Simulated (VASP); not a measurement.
# Zn on the Li site in Li₂ZnCl₄: how the atoms around it move

Zn on the Li site in Li₂ZnCl₄, a crystal with space group Fd3̄m: charge state +1, in a supercell of 56 atoms. The atoms were relaxed with PBEsol in VASP.

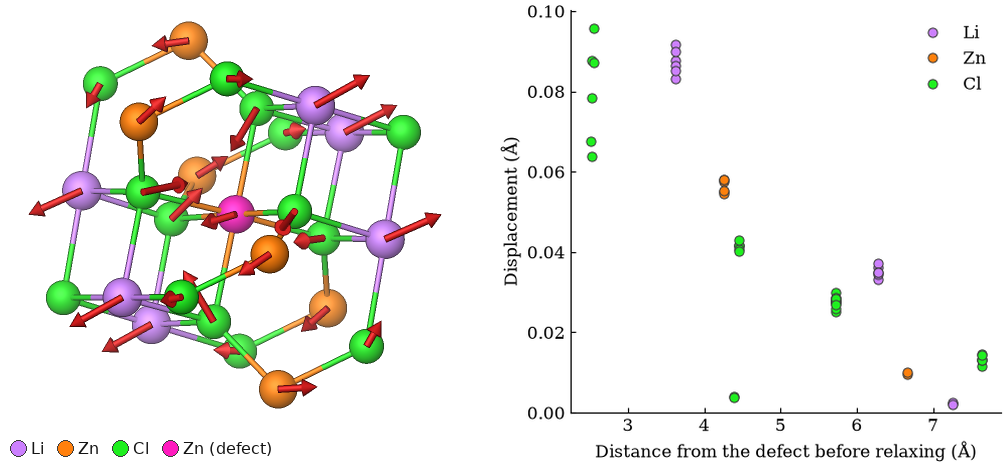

Left: the surroundings of the defect before relaxing, with arrows 16 times as long as the displacements. Right: how far each other atom moves.

The nearest neighbours of the Zn atom are six Cl. Their distance from it shrinks from 2.53 to 2.46 Å on average. The largest displacement of another atom is 0.10 Å; beyond 5.1 Å, half the shortest distance between a defect and its periodic image, no atom moves by more than 0.04 Å.

Measured cost: 2 min on 4 MPI ranks of AMD EPYC 7R43 (Zen 3), shared host (VASP, relaxation of atoms, PBEsol, Li15Zn9Cl32, 56 atoms, charge +1, k-mesh 1×1×1, cutoff 300 eV).
